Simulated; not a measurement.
# Which axis? Three views of GeP

GeP (space group I4̄2m, No. 121); a = 5.170 Å and c = 12.480 Å. This is the relaxed structure, by PBEsol.

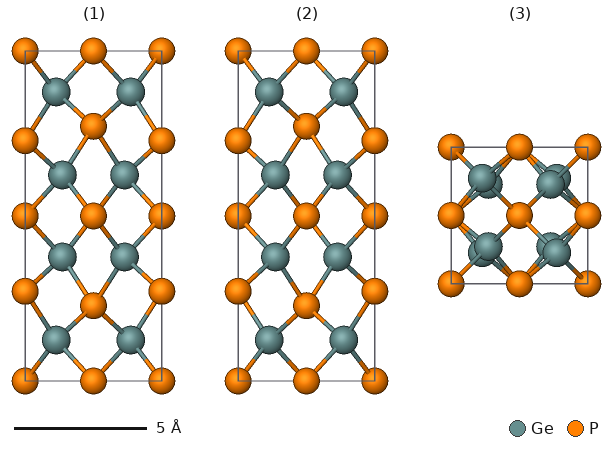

**Which panel looks down c?** Panel (3). Down c the outline of a tetragonal cell is a square, 5.17 Å on a side. The other two show rectangles of 5.17 by 12.48 Å.

Atoms that lie behind one another merge in such a view: the 30 balls drawn show at 23 places down a, 23 places down b and 17 places down c.

The run says nothing on whether this crystal structure is the stable one.

Cost of the run (cell relaxation, PBEsol, GeP, 8 atoms, k-mesh 8×8×8, cutoff 420 eV): 2.4 min of wall time on 4 threads of Arm Neoverse V2, shared host.
